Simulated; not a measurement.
# The crystal structure of S

S in the tetragonal space group I4₁/amd, with a = 3.530 Å and c = 15.030 Å. The picture shows the structure after relaxing cell and atoms with PBEsol.

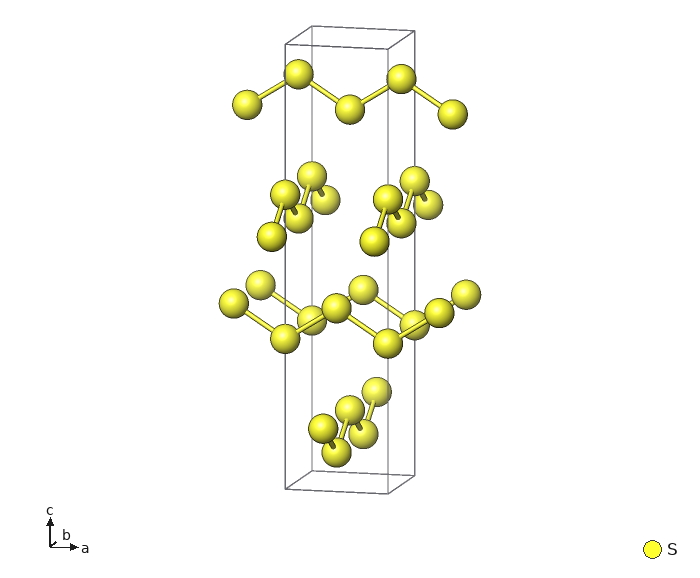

The frame is the conventional cell. Atoms beyond the cell are drawn where they complete the neighbours of those inside.

Around each S lie two S, 2.09 Å away. The bonds drawn link the atoms into chains.

The conventional cell holds 8 formula units in 187.3 Å³, which makes a density of 2.27 g/cm³. The run says nothing on whether this crystal structure is the stable one.

The underlying crystal structure is not the ambient form of S, or its cell was measured under non-ambient conditions.

Measured cost: 1.7 min on 4 threads of Arm Neoverse V2, shared host (cell relaxation, PBEsol, S, 4 atoms, k-mesh 14×14×14, cutoff 707.5 eV).
